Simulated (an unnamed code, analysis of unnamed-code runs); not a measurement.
# The vacancy V_O (F centre) in Li2O (Fm-3m) at charge +1, part 2 of 2

Wanted: the geometry of V_O (F centre) at charge +1 in Li2O (Fm-3m), and the states that it brings. We take a cell of 96 host atoms with 1 O taken out.

unnamed code; plane-wave PAW DFT, r2SCAN; relaxation and single points of a defect supercell at fixed charge in a uniform background.

So far: The structure; Geometry, r2SCAN.

**3. Levels and charges at this geometry**

Level of this step: plane-wave PAW DFT, r2SCAN; single point of a charged defect supercell on the structure relaxed with r2SCAN (unnamed code).

This run also reports how far each state near the gap is spread, and the spin density at the nuclei.

Contents of qp1_M1.point/input.yaml:

```yaml
crystal:
  checkpoint: "../qp1_M1.relax_smeared.run"
  host: checkpoint
total_charge: 1
basis:
  ecutwfc: 500
  xc_grid: 2
hamiltonian:
  xc: r2scan
kpoints:
  mp_grid: { grid: [1, 1, 1] }
magnetization:
  spin_polarized: true
  initial_magnetization: 1
  spin_locking: { lock_magnetization: hard }
scf:
  occupations: { method: fermi_dirac, width: 0.01 }
  max_iter: 100
output:
  forces: true
  eigenvalues: true
  charged_corrections:
    epsilon: 2.93
    static_epsilon: 6.74
    defect_position: [0.5, 0.5, 0.5]
  eigenstates: { localisation: true }
  populations: true
  efg: {}
  band_densities: [{ bands: [v1, v1] }, { bands: [c1, c1] }]
  write_density: true
  write_potential: true
  volumetric_format: npy
  elf: true
checkpoint:
  read: "../qp1_M1.relax_smeared.run"
  write: "../qp1_M1.point.run"
  compress: false
  write_wavefunctions: false
  write_every: 100000
```

Started as:

```bash
$ dft run input.yaml --threads 4 --pin off --max-ram 7536MiB --backend cpu --events-out ev --progress --plain --runs-dir out
```

Numbers of over 12 decimals in the logs are rounded to 6 here.

What it wrote:

```text
[...]
crystal.checkpoint: the structure is that of <dir>, a `relax` run, at its step 4: its result, under r2scan at a charge of 1 e; 95 atoms read, 0 with a starting moment; crystal.structure_sha256 for this input is
[...]
Crystal: 95 atoms, lattice volume = 764.965 Å³
Basis set: ecut = 500 eV, 19549 PW (Γ), exchange–correlation on 144×144×144 points (8 copies of the dense FFT grid, shifted against one another)
Bands: 284, of which v1, the nominal top of the filled ones, is band 189 counted from 1 (188 counted from 0)
Symmetry: 1 space group operations
[...]
k-points: 1
[...]
Stability of the state it starts from, as read at its close in the collinear treatment: not read, because the mixer in use, unlike msr1, does not test its closes by its own steps (another_mixer); its run was given moments
Starting moments: Σ|m| = 1 μB on 95 of 95 sites; this step starts from the density that it was given
[...]
SCF iter   1: F=—  HF=-30862.823544 eV  |F-HF|=—  |Δ(HF+E_count)|=         —  Δρ=9.89e-7 (↑9.89e-7 ↓9.89e-7)  dr2=1.39e-8  dr2_τ=5.05e-10  dr2_m=6.23e-12  M=1.000 μB ∫|m|=1.041 μB  β_m=1.20  ethr=1.17e-11  ⟨swp⟩=4.0  Hψ=1322  notcnv=0
[...]
SCF iter   2: F=-30862.823544 eV  HF=-30862.823544 eV  |F-HF|=8.12e-9  |Δ(HF+E_count)|=   6.93e-9  Δρ=7.41e-7 (↑7.41e-7 ↓7.39e-7)  dr2=8.17e-9  dr2_τ=2.75e-10  dr2_m=3.50e-13  M=1.000 μB ∫|m|=1.041 μB  ethr=3.68e-12  ⟨swp⟩=5.0  Hψ=1839  notcnv=0
SCF 1 converged in 2 iterations: F = -30862.823544 eV  dr2 = 8.17e-9
[...]
this state was not tested for a lower state beside it, because the mixer in use, unlike msr1, does not test its closes by its own steps (another_mixer; see scf.mixing.algorithm and scf.lower_state_search)
SCF converged after 2 iterations
Magnetization: 1.0000 μB (189.0000 up, 188.0000 down)
Absolute magnetization: 1.0413 μB (∫|ρ↑−ρ↓|, with the PAW one-centre terms)
[...]
Per-site moments (μB) at R_I (Å): [(0.000270049, 0.815717), (0.000269979, 0.815710), (0.000269779, 0.815714), [... 92 left out ...]
Free energy (F): -30862.823544 eV
[...]
Internal energy: -30862.823544 eV  (E = F + TS)
E sigma→0 (E₀):  -30862.823544 eV
Fermi energy:    5.278042 (↑ 6.450852, ↓ 4.388476) eV
[...]
--- Forces (eV/Å), atoms counted from 1 ---
  atom   1  Li    -0.00030634    -0.00030791    -0.00022707
  atom   2  Li    -0.00023005     0.00027519    -0.00043986
  [... 1 atom left out ...]
  atom   4  Li     0.00048960     0.00051342     0.00087483
  [... 15 atoms left out ...]
  atom  20  Li     0.00039611     0.00044810    -0.00105152
  [... 10 atoms left out ...]
  atom  31  Li     0.00069041    -0.00114888     0.00097815
  [... 7 atoms left out ...]
  atom  39  Li     0.00005874    -0.00062571    -0.00078994
  [... 7 atoms left out ...]
  atom  47  O      0.00002235     0.00027024    -0.00029051
  atom  48  O     -0.00004573    -0.00005038     0.00026177
  [... 5 atoms left out ...]
  atom  54  Li    -0.00097423     0.00102498     0.00099809
  [... 7 atoms left out ...]
  atom  62  Li    -0.00102534     0.00103663    -0.00105606
  [... 10 atoms left out ...]
  atom  73  Li    -0.00078772    -0.00052811     0.00030598
  [... 15 atoms left out ...]
  atom  89  Li    -0.00062934    -0.00049252    -0.00111162
  [... 6 atoms left out ...]
  max |Σ_I F_I| component: 2.52e-2 eV/Å
--- PAW observables at the nuclei: V_zz in 10²¹ V/m², potentials from the cell's mean, atoms counted from 1 ---
  [... 6 lines on atoms farther from the defect left out ...]
  atom   4  Li V_zz =    +0.332488   η = 0.0004   by run symmetry: allowed
            electrostatic potential = -167.377462 V   contact ρ = 94.359379 e/Å³   contact ρ_s (e/Å³): all electrons +0.074550, valence +0.068418
  [... 30 lines on atoms farther from the defect left out ...]
  atom  20  Li V_zz =    +0.332441   η = 0.0007   by run symmetry: allowed
[...]
atom  31  Li V_zz =    +0.332673   η = 0.0005   by run symmetry: allowed
[...]
atom  39  Li V_zz =    +0.332353   η = 0.0006   by run symmetry: allowed
[...]
atom  47  O  V_zz =    +0.251806   η = 0.4104   by run symmetry: allowed
[...]
atom  48  O  V_zz =    +0.251256   η = 0.4115   by run symmetry: allowed
[...]
atom  54  Li V_zz =    +0.332738   η = 0.0004   by run symmetry: allowed
[...]
atom  62  Li V_zz =    +0.332635   η = 0.0007   by run symmetry: allowed
[...]
atom  73  Li V_zz =    +0.332339   η = 0.0008   by run symmetry: allowed
[...]
atom  89  Li V_zz =    +0.332550   η = 0.0011   by run symmetry: allowed
[...]
--- Charged-cell corrections in eV (Makov–Payne, q = +1.000 e, ε = 2.930 of the electrons, 6.740 with the ions) ---
[...]
E_corr1          = +0.762334  (monopole, q²α_M/2εL)
  F Makov-Payne    = n/a  (the rows are of the electrons' constant alone; dft place-levels tells what screens the charge)
[...]
--- Band table (eV) ---
[...]
--- Löwdin populations: 95 sites ---
  site symbol       q [e]    m [muB]
     0     Li      2.2594     0.0000
     1     Li      2.2594     0.0000
  [... 1 atom left out ...]
     3     Li      2.3036     0.0700
  [... 15 atoms left out ...]
    19     Li      2.3036     0.0700
  [... 10 atoms left out ...]
    30     Li      2.3035     0.0699
  [... 7 atoms left out ...]
    38     Li      2.3036     0.0701
  [... 7 atoms left out ...]
    46      O      7.3186     0.0151
    47      O      7.3186     0.0151
  [... 5 atoms left out ...]
    53     Li      2.3035     0.0699
  [... 7 atoms left out ...]
    61     Li      2.3036     0.0700
  [... 10 atoms left out ...]
    72     Li      2.3036     0.0701
  [... 15 atoms left out ...]
    88     Li      2.3035     0.0700
  [... 6 atoms left out ...]
  spilling = 0.013793 (of n_electrons = 377.000000)
--- Band densities, each state counted as filled ---
  window                                       electrons  max residual (eV)  cut levels
  bands: [v1, v1]                    1.000000 + 1.000000             1.0e-4           0
  bands: [c1, c1]                    1.000000 + 1.000000             1.8e-5           1
```

The job ended after 32 s (4 threads of Intel Xeon Platinum 8375C at 2.90GHz (Ice Lake), shared host; peak memory 1.9 GiB).

From eigenstates.tsv, first k-point; energies on the run's zero. The participation number counts the atoms that a state is spread over, of 95; bands count from 0.

```tsv
spin	band	energy (eV)	occupation	participation	largest share on	share
down	182	2.280	1.00	13.7	O9	0.20
down	183	2.280	1.00	12.6	O9	0.20
down	184	2.280	1.00	13.3	O9	0.20
down	185	2.632	1.00	37.2	O36	0.04
down	186	2.632	1.00	37.2	O23	0.04
down	187	2.632	1.00	37.2	O22	0.04
down	188	6.134	0.00	13.4	Li4	0.10
down	189	8.491	0.00	86.1	Li6	0.01
down	190	8.491	0.00	86.1	Li7	0.01
down	191	8.517	0.00	84.3	Li20	0.02
down	192	9.160	0.00	73.7	O9	0.02
up	183	2.280	1.00	12.6	O9	0.20
up	184	2.280	1.00	13.2	O9	0.20
up	185	2.626	1.00	37.0	O36	0.04
up	186	2.626	1.00	37.0	O23	0.04
up	187	2.626	1.00	37.0	O22	0.04
up	188	4.422	1.00	13.5	Li4	0.09
up	189	8.488	0.00	84.8	Li31	0.02
up	190	8.493	0.00	86.1	Li14	0.01
up	191	8.493	0.00	86.1	Li8	0.01
up	192	8.912	0.00	18.8	Li31	0.13
up	193	8.912	0.00	19.6	Li39	0.11
```

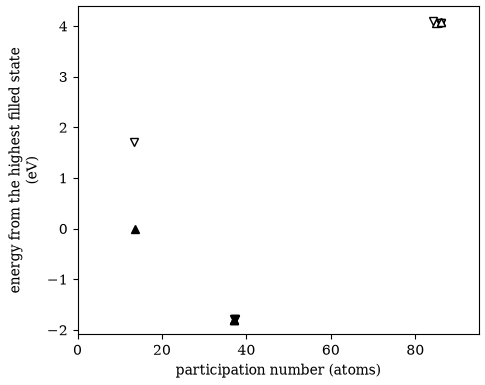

States next to the filling edge at the first k-point: energy against spread. Filled marks are occupied, open marks empty; triangles up and down are the spins.

Under r2SCAN at the zone centre alone, the highest filled state is spin up, spread over 14 of 95 atoms, and the lowest empty one, 1.71 eV above it, is spin down, spread over 13 of 95 atoms.

Löwdin populations of the atoms near the centre, and their excess over far atoms of the same element, which can also hold differences between inequivalent host sites (the log counts sites from 0):

```tsv
atom	distance from the centre (Å)	electrons	excess
Li39	2.15	2.304	0.044
Li31	2.15	2.304	0.044
Li20	2.15	2.304	0.044
Li4	2.15	2.304	0.044
Li73	2.15	2.304	0.044
Li89	2.15	2.304	0.044
Li62	2.15	2.304	0.044
Li54	2.16	2.303	0.044
```

The atoms' spheres hold 0.22 of the 1 μB, none over 0.02 μB.

Isotropic hyperfine couplings from the contact spin densities (Fermi contact term with core polarisation, no dipolar part), the largest:

```tsv
atom	isotope	distance from the centre (Å)	contact spin density (e/Å³)	A (MHz)
Li39	7Li	2.15	0.0747	19.2
Li73	7Li	2.15	0.0746	19.2
Li20	7Li	2.15	0.0746	19.2
Li4	7Li	2.15	0.0745	19.2
Li89	7Li	2.15	0.0745	19.2
Li31	7Li	2.15	0.0745	19.2
Li62	7Li	2.15	0.0745	19.2
Li54	7Li	2.16	0.0744	19.2
O24	17O	3.22	0.0662	-5.9
O94	17O	3.22	0.0662	-5.9
```

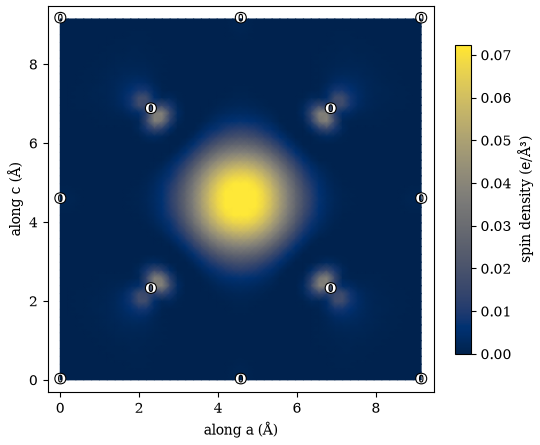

Spin density in the ac plane at fractional y = 0.500, through the centre, with atoms of O within 0.45 Å of it.

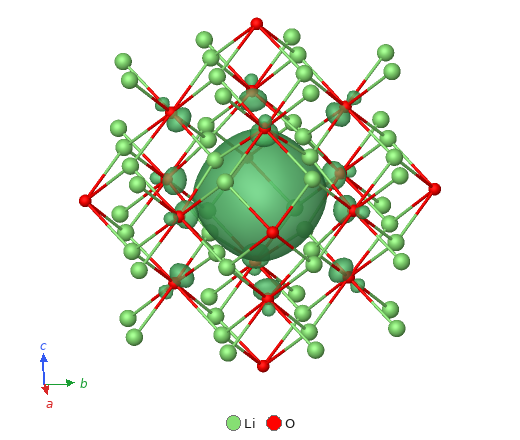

Surface of spin density = 0.013 e/Å³, which holds about 70 % of the integral of its size. Atoms within 5.5 Å of the centre are drawn.

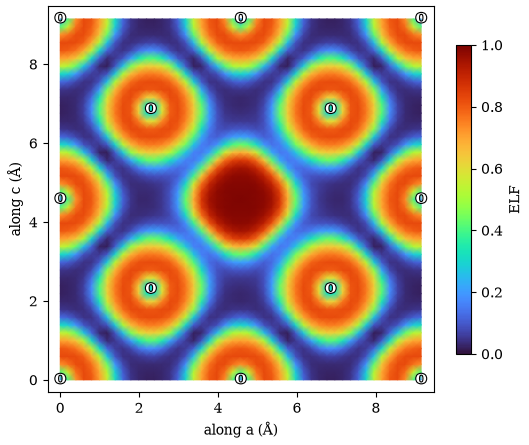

ELF in the ac plane at fractional y = 0.500, through the centre, with atoms of O within 0.45 Å of it. It is the smooth field of the valence electrons, not physical close to the nuclei.

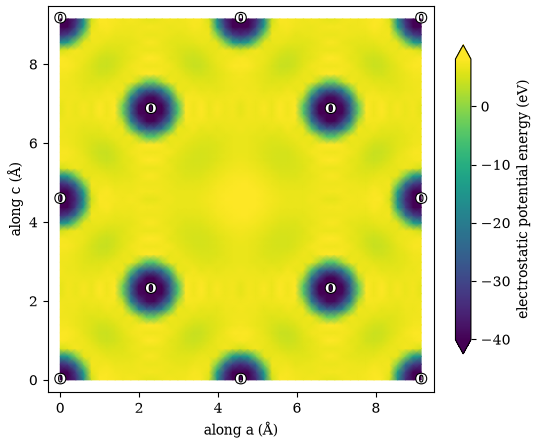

Electrostatic potential energy in the ac plane at fractional y = 0.500, through the centre, with atoms of O within 0.45 Å of it. With pseudopotentials it is smooth inside the atoms' cores, unlike the true potential.

From the caveats of place-levels on the r2SCAN run of this state at the zone centre alone, each cut to its opening words:

- charge +1 (1 μB): its only k-point is the zone centre, where a defect's energies can be off by tenths of an eV or more
- charge +1 (1 μB): flagged: stability check not made

**4. Summary of results**

```json
{
  "charge": "+1",
  "total moment": "1.00 μB, locked in the input",
  "energy gained in the first finished relaxation of this state as set up": "1.69 eV, from the randomly displaced start",
  "largest displacement from the ideal sites": "0.17 Å",
  "atoms nearest to the centre": "Li 2.15, Li 2.15, Li 2.15, Li 2.15, Li 2.15, Li 2.15, Li 2.15, Li 2.16 Å",
  "correction by place-levels, image charge and alignment (r2SCAN)": "0.22 eV",
  "highest filled state at the first k-point": "spin up, spread over 14 of 95 atoms",
  "lowest empty state at the first k-point": "1.71 eV above it, spin down, spread over 13 of 95 atoms",
  "largest contact hyperfine coupling": "19.2 MHz (7Li, Li39)"
}
```

At charge +1 the cell relaxes by 1.69 eV from its start (a figure that depends in part on that start) in its first finished relaxation; after the last one (r2SCAN) atoms stand up to 0.17 Å from the ideal sites; at the first k-point the highest filled state is spread over 14 of 95 atoms and the lowest empty one lies 1.71 eV above it. place-levels (r2SCAN) holds charge +1 at 1 μB, and puts (+1/0) at 2.86 eV above the valence top, with a gap of 5.77 eV. The energy fell by 1.690 eV from the randomly displaced start; against the sites as typed, Li54 ends farthest off, by 0.17 Å, once the mean shift is taken out. Against a neutral run at the same places, place-levels reads the difference in charge as narrow (0.94 Å where it is widest against the cell, wide from 1.58 Å); the carrier so read can be that of either run. Keep in mind: sampling at the zone centre alone can move energies of charged and open-shell states by tenths of an eV or more in cells of this size; r2SCAN makes the gap too small and tends to spread out bound carriers.

[Logs are printed without paths, hosts, clocks, repeated set-up lines and the standing remarks that a program may print on its own settings, such as how far it seeks lower states.]

[Hosts, paths, dates, database ids (printed as entryN), source tags and the programs' standing remarks are cut or masked in the printed files.]

[A defect's name tells the site on which it was built; relaxed atoms can leave that site.]

[For some hosts the program warned that the k-mesh of the response run may be too coarse for force constants and the static dielectric constant; such warnings are not shown here.]
